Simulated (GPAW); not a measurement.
## How MgO (Periclase) absorbs and reflects light

Wanted: where MgO (Periclase) starts to absorb, how strongly, and its refractive index. The cell comes from an older database entry, whose edges can differ from later determinations, mostly by under a per cent.

Calculated with GPAW 26.7.0; DFT, PBE, plane-wave PAW (GPAW data sets), scalar-relativistic, RPA, optical limit.

The database entry behind the starting cell differs from later determinations by our own check (about 0.1 % long), so it need not match the best structure at ambient conditions.

### Step 1. The structure

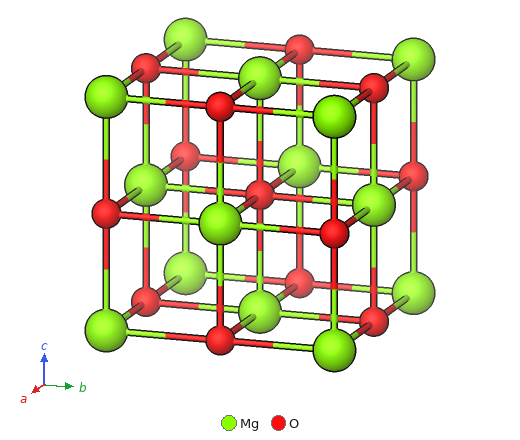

Start, viewed slightly off an axis; magnesium green, oxygen red. This picture shows the conventional cell, with its axes. Some periodic images of atoms are drawn too.

### Step 2. Ground state

First the ground state: is it a metal or has it a gap?

This step: DFT, PBE, plane-wave PAW (GPAW data sets), scalar-relativistic, ground state (GPAW 26.7.0).

File gs.py:

```python
from ase import Atoms
from ase.dft.bandgap import bandgap
from gpaw import GPAW, PW, FermiDirac

atoms = Atoms(['Mg', 'O'],
              cell=[[0.000000000000, 2.108500000000, 2.108500000000],
                    [2.108500000000, 0.000000000000, 2.108500000000],
                    [2.108500000000, 2.108500000000, 0.000000000000]],
              scaled_positions=[[0.000000000000, 0.000000000000, 0.000000000000],
                                [0.500000000000, 0.500000000000, 0.500000000000]],
              pbc=[True, True, True])
atoms.calc = GPAW(mode=PW(550), xc='PBE', kpts={'size': (10, 10, 10), 'gamma': True},
                  occupations=FermiDirac(0.05), maxiter=150, txt='gs.txt')
print('energy (eV)', atoms.get_potential_energy())
print('Fermi level (eV)', atoms.calc.get_fermi_level())
print('valence electrons', atoms.calc.get_number_of_electrons())
print('gap (eV)', bandgap(atoms.calc, output=None)[0])
print('direct gap (eV)', bandgap(atoms.calc, direct=True, output=None)[0])
atoms.calc.write('gs.gpw')
```

Command:

```
$ OMP_NUM_THREADS=1 python gs.py
```

Numbers of over 12 decimals in the logs are rounded to 6 here.

Output:

```text
__  _  _
 | _ |_)|_||  |
 |__||  | ||/\| - 26.7.0

Versions:
  Python: 3.12.14
  ASE:    3.29.0
  Numpy:  2.5.5
  Scipy:  1.18.1
  Libxc:  7.0.0

Input parameters:
  mode=PW(ecut=550.0),
  kpts=MonkhorstPack(size=(10, 10, 10), gamma=True),
  maxiter=150,
  occupations=Occupations(name='fermi-dirac', width=0.05, fixmagmom=False),
  xc=XC(name='PBE')

Diagonalizing LCAO Hamiltonian
Converting LCAO to pw mode

              O

       Mg

Atoms  # Å, Bohr magnetons
|   | symbol |        x |        y |        z |    initial magnetic moments |
| 0 |     Mg | 0.000000 | 0.000000 | 0.000000 | ( 0.0000,  0.0000,  0.0000) |
| 1 |      O | 2.108500 | 2.108500 | 2.108500 | ( 0.0000,  0.0000,  0.0000) |

Unit cell  # Å
| periodic |        x |        y |        z |  lengths |    angles |
|      yes | 0.000000 | 2.108500 | 2.108500 | 2.981869 | 60.000000 |
|      yes | 2.108500 | 0.000000 | 2.108500 | 2.981869 | 60.000000 |
|      yes | 2.108500 | 2.108500 | 0.000000 | 2.981869 | 60.000000 |

Number of symmetries: 48
Symmetry operations  # r_c * U_cc + t_c -> r_c
|    | kind |            matrix            |
|  0 |  σ   |  1, 0, 0,  1, 0,-1,  1,-1, 0 |
|  1 |  C2  |  1, 0, 0,  1,-1, 0,  1, 0,-1 |
|  2 |  E   |  1, 0, 0,  0, 1, 0,  0, 0, 1 |
|  3 |  σ   |  1, 0, 0,  0, 0, 1,  0, 1, 0 |
|  4 |  C4  |  1, 0,-1,  1, 0, 0,  1,-1, 0 |
|  5 |  S6  |  1, 0,-1,  1,-1, 0,  1, 0, 0 |
|  6 |  σ   |  1, 0,-1,  0, 1,-1,  0, 0,-1 |
|  7 |  C3  |  1, 0,-1,  0, 0,-1,  0, 1,-1 |
|  8 |  S6  |  1,-1, 0,  1, 0, 0,  1, 0,-1 |
|  9 |  C4  |  1,-1, 0,  1, 0,-1,  1, 0, 0 |
| 10 |  C3  |  1,-1, 0,  0,-1, 1,  0,-1, 0 |
| 11 |  σ   |  1,-1, 0,  0,-1, 0,  0,-1, 1 |
| 12 |  σ   |  0, 1, 0,  1, 0, 0,  0, 0, 1 |
| 13 |  C4  |  0, 1, 0,  0, 1,-1, -1, 1, 0 |
| 14 |  C3  |  0, 1, 0,  0, 0, 1,  1, 0, 0 |
| 15 |  S6  |  0, 1, 0, -1, 1, 0,  0, 1,-1 |
| 16 |  C2  |  0, 1,-1,  1, 0,-1,  0, 0,-1 |
| 17 |  σ   |  0, 1,-1,  0, 1, 0, -1, 1, 0 |
| 18 |  S4  |  0, 1,-1,  0, 0,-1,  1, 0,-1 |
| 19 |  C4  |  0, 1,-1, -1, 1, 0,  0, 1, 0 |
| 20 |  C3  |  0, 0, 1,  1, 0, 0,  0, 1, 0 |
| 21 |  σ   |  0, 0, 1,  0, 1, 0,  1, 0, 0 |
| 22 |  S6  |  0, 0, 1,  0,-1, 1, -1, 0, 1 |
| 23 |  C4  |  0, 0, 1, -1, 0, 1,  0,-1, 1 |
| 24 |  S4  |  0, 0,-1,  1, 0,-1,  0, 1,-1 |
| 25 |  C3  |  0, 0,-1,  0, 1,-1,  1, 0,-1 |
| 26 |  C2  |  0, 0,-1,  0,-1, 0, -1, 0, 0 |
| 27 |  S6  |  0, 0,-1, -1, 0, 0,  0,-1, 0 |
| 28 |  S4  |  0,-1, 1,  1,-1, 0,  0,-1, 0 |
| 29 |  C4  |  0,-1, 1,  0, 0, 1, -1, 0, 1 |
| 30 |  C2  |  0,-1, 1,  0,-1, 0,  1,-1, 0 |
| 31 |  σ   |  0,-1, 1, -1, 0, 1,  0, 0, 1 |
| 32 |  C3  |  0,-1, 0,  1,-1, 0,  0,-1, 1 |
| 33 |  S6  |  0,-1, 0,  0, 0,-1, -1, 0, 0 |
| 34 |  S4  |  0,-1, 0,  0,-1, 1,  1,-1, 0 |
| 35 |  C2  |  0,-1, 0, -1, 0, 0,  0, 0,-1 |
| 36 |  C2  | -1, 1, 0,  0, 1, 0,  0, 1,-1 |
| 37 |  S6  | -1, 1, 0,  0, 1,-1,  0, 1, 0 |
| 38 |  S4  | -1, 1, 0, -1, 0, 1, -1, 0, 0 |
| 39 |  C3  | -1, 1, 0, -1, 0, 0, -1, 0, 1 |
| 40 |  S6  | -1, 0, 1,  0, 0, 1,  0,-1, 1 |
| 41 |  C2  | -1, 0, 1,  0,-1, 1,  0, 0, 1 |
| 42 |  C3  | -1, 0, 1, -1, 1, 0, -1, 0, 0 |
| 43 |  S4  | -1, 0, 1, -1, 0, 0, -1, 1, 0 |
| 44 |  C2  | -1, 0, 0,  0, 0,-1,  0,-1, 0 |
| 45 |  i   | -1, 0, 0,  0,-1, 0,  0, 0,-1 |
| 46 |  σ   | -1, 0, 0, -1, 1, 0, -1, 0, 1 |
| 47 |  C2  | -1, 0, 0, -1, 0, 1, -1, 1, 0 |

BZ-sampling:
  Number of BZ points: 1000
  Number of IBZ points: 47

  Monkhorst-Pack size: [10, 10, 10]
  Monkhorst-Pack shift: [0.05, 0.05, 0.05]

K-points  # in reciprocal-cell coordinates
|     |                                coordinates |     weight |
|   0 | (  0.00000000,   0.00000000,   0.00000000) | 0.00100000 |
|   1 | (  0.10000000,   0.10000000,   0.00000000) | 0.00600000 |
|   2 | (  0.10000000,   0.10000000,   0.10000000) | 0.00800000 |
|   3 | (  0.20000000,   0.10000000,   0.10000000) | 0.01200000 |
|   4 | (  0.20000000,   0.20000000,   0.00000000) | 0.00600000 |
|   5 | (  0.20000000,   0.20000000,   0.10000000) | 0.02400000 |
|   6 | (  0.20000000,   0.20000000,   0.20000000) | 0.00800000 |
|   7 | (  0.30000000,   0.20000000,   0.10000000) | 0.02400000 |
|   8 | (  0.30000000,   0.20000000,   0.20000000) | 0.02400000 |
|   9 | (  0.30000000,   0.30000000,   0.00000000) | 0.00600000 |
| ... |                                            |            |
|  46 | (  0.50000000,   0.50000000,   0.50000000) | 0.00400000 |

Plane wave coefficients: 568
Cutoff: 550.0 eV

Spin-components: 1 (collinear spins)
Bands:           12
Projectors:      10
Spin-degeneracy: 2
Datatype:        complex128

Parallelization:
  kpt:    1
  domain: 1
  band:   1

Density:
  Valence electrons: 16.0
  Components: 1
  Grid points: [18 18 18]
  Charge: 0.0  # |e|

Potential:
  Grid points: [18 18 18]

species:
  Mg:
    name:    Magnesium
    id:
    Z:       12.0
    valence: 10
    core:    2
    charge:  0.0  # [|e|]
    compensation charges:
      type: gauss
      rc: 0.33  # [Å]
      lmax: 2
    cutoffs:
      filter: 1.86  # [Å]
      core: 0.54  # [Å]
    projectors
    | kind |    occ | energy [eV] | rcut [Å] |
    |   2s |  2.000 |     -79.840 |    1.090 |
    |   3s |  2.000 |      -4.705 |    1.090 |
    |   2p |  6.000 |     -46.613 |    1.085 |
    |   3p |  0.000 |      -1.330 |    1.085 |
    |    d |        |       0.000 |    1.037 |

    Using partial waves for Mg as LCAO basis

  O:
    name:    Oxygen
    id:
    Z:       8.0
    valence: 6
    core:    2
    charge:  0.0  # [|e|]
    compensation charges:
      type: gauss
      rc: 0.21  # [Å]
      lmax: 2
    cutoffs:
      filter: 1.17  # [Å]
      core: 0.83  # [Å]
    projectors
    | kind |    occ | energy [eV] | rcut [Å] |
    |   2s |  2.000 |     -23.961 |    0.688 |
    |   2p |  4.000 |      -9.029 |    0.598 |
    |    s |        |       3.251 |    0.688 |
    |    p |        |      18.182 |    0.598 |
    |    d |        |       0.000 |    0.619 |

    Using partial waves for O as LCAO basis

Reference energy: -7490.497190  # eV

eigensolver:
  PPCG
  Converge bands: occupied
  niter=2

density mixing:
  MSR1-Mixer
  Pratt-step length: 0.05
  Maximum mixing coefficient: 0.75
  Old densities: 10
  SVD Regularization: 0.005
  Good broyden scale: 1.0
  Trust region scale: 1.0
  Backstep threshold: 4.0
  History deletion threshold: 6.0
  Fourier metric: weight=20.0, sigma=0.015

occupation numbers:
  Fermi-Dirac:
    width: 0.0500  # eV

poisson solver:
  ecut: 4400.0  # eV

xc functional:
  name: PBE with 2 nearest neighbor stencil

convergence criteria:
- Maximum [total energy] change in last 3 cyles: 0.0005 eV / valence electron
- Maximum integral of absolute [dens]ity change: 0.0001 electrons / valence electron
- Maximum integral of absolute [eigenst]ate change: 4e-08 eV^2 / valence electron
maximum number of iterations: 150

SCF iterations
|iter     |      energy | eigst |  dens |
|iter:   1||  -13.287959 | +0.27 |       |
|iter:   2||  -12.944988 | -1.76 | -0.99 |
|iter:   3||  -12.004768 | -0.95 | -1.04 |
|iter:   4||  -12.009801 | -2.86 | -1.58 |
|iter:   5||  -12.014972 | -2.76 | -1.85 |
|iter:   6||  -12.015044c| -5.03 | -2.99 |
|iter:   7||  -12.015065c| -6.01 | -3.36 |
|iter:   8||  -12.015066c| -7.43c| -4.37c|

Converged in 8 steps
SCF loop duration: 11.592 s (1.449 s/step)
Energy contributions relative to reference atoms: (reference = -7490.497190)

Energy contributions:
  Kinetic:          10.787986
  Coulomb:          -8.731276
  Zero:              0.065033
  External:          0.000000
  Xc:              -14.136809
  Entropy:          -0.000000
  Spinorbit:         0.000000
  ----------------------------
  Free energy:     -12.015066
  Extrapolated:    -12.015066

dipole moment: (-6.047628, -6.047628, -6.047628)  # |e|*Ang

Fermi level: 5.821
Eigenvalues  # (at kpt = [0.000, 0.000, 0.000])
| band index |      eig [eV] | occ [0-2] |
|          0 |       -67.552 |     2.000 |
|          1 |       -34.298 |     2.000 |
|          2 |       -34.298 |     2.000 |
|          3 |       -34.298 |     2.000 |
|          4 |       -12.362 |     2.000 |
|          5 |         4.865 |     2.000 |
|          6 |         4.865 |     2.000 |
|          7 |         4.865 |     2.000 |
|          8 |         9.581 |     0.000 |
|          9 |        24.745 |     0.000 |
|         10 |        29.145 |     0.000 |
|         11 |        29.145 |     0.000 |

Gap: 4.715 eV
Transition (v -> c):
  (s=0, k=0, n=7, [0.00, 0.00, 0.00]) -> (s=0, k=0, n=8, [0.00, 0.00, 0.00])
No difference between direct/indirect transitions

--- standard output ---
energy (eV) -12.015066
Fermi level (eV) 5.820911
valence electrons 16.0
gap (eV) 4.715153
direct gap (eV) 4.715153
```

It took 15 s on 1 thread of Arm Neoverse N1, shared host; peak memory 0.13 GiB.

This step gave:

- energy: -12.02 eV
- Fermi energy: 5.821 eV
- gap on the k-mesh: 4.715 eV
- direct gap on the mesh: 4.715 eV
- electrons: 16

There is a gap, 4.72 eV on this mesh (points off the mesh can give less), so no carriers' term is needed.

### Step 3. Bands for the response

The response needs many more empty bands than the density does.

This step: DFT, PBE, plane-wave PAW (GPAW data sets), scalar-relativistic, bands at fixed density (GPAW 26.7.0).

File nscf.py:

```python
from ase.dft.bandgap import bandgap
from gpaw import GPAW, FermiDirac

calc = GPAW('gs.gpw').fixed_density(kpts={'size': (17, 17, 17), 'gamma': True}, nbands=28, convergence={'bands': 22},
                                    occupations=FermiDirac(0.001), txt='nscf.txt')
print('gap (eV)', bandgap(calc, output=None)[0])
print('direct gap (eV)', bandgap(calc, direct=True, output=None)[0])
print('top band over the Fermi level (eV)', min(calc.get_eigenvalues(kpt=k)[21] for k in range(len(calc.get_ibz_k_points()))) - calc.get_fermi_level())
calc.write('full.gpw', mode='all')
```

Command:

```
$ OMP_NUM_THREADS=1 python nscf.py
```

Output:

```text
Diagonalizing LCAO Hamiltonian
Converting LCAO to pw mode
convergence criteria:
- Maximum integral of absolute [eigenst]ate change: 4e-08 eV^2 / valence electron
maximum number of iterations: 150

SCF iterations
|iter     |      energy | eigst |  dens |
|iter:   1||             | +3.06 |       |
|iter:   2||             | +1.22 |       |
|iter:   3||             | -0.43 |       |
|iter:   4||             | -2.56 |       |
|iter:   5||             | -4.05 |       |
|iter:   6||             | -6.14 |       |
|iter:   7||             | -7.38 |       |
|iter:   8||             | -8.10c|       |
SCF steps: 8
  __  _  _
 | _ |_)|_||  |
 |__||  | ||/\| - 26.7.0

Versions:
  Python: 3.12.14
  ASE:    3.29.0
  Numpy:  2.5.5
  Scipy:  1.18.1
  Libxc:  7.0.0

Input parameters:
  mode=PW(ecut=550.0),
  convergence={'bands': 22},
  gpts=array([18, 18, 18]),
  kpts=MonkhorstPack(size=(17, 17, 17), gamma=True),
  maxiter=150,
  nbands=28,
  occupations=Occupations(name='fermi-dirac', width=0.001, fixmagmom=False),
  parallel={},
  xc=XC(name='PBE')

--- standard output ---
gap (eV) 4.715153
direct gap (eV) 4.715153
top band over the Fermi level (eV) 36.542055
```

Run time: 83 s. Hardware: 1 thread; peak memory 0.19 GiB.

[end of part 1 of 2]

[Machine, clock and banner lines and Python warnings are left out of the logs.]

[Logs are printed without paths, hosts, clocks, repeated set-up lines and the standing remarks that a program may print on its own settings, such as how far it seeks lower states.]

[Hosts, paths, dates, database ids (printed as entryN), source tags and the programs' standing remarks are cut or masked in the printed files.]
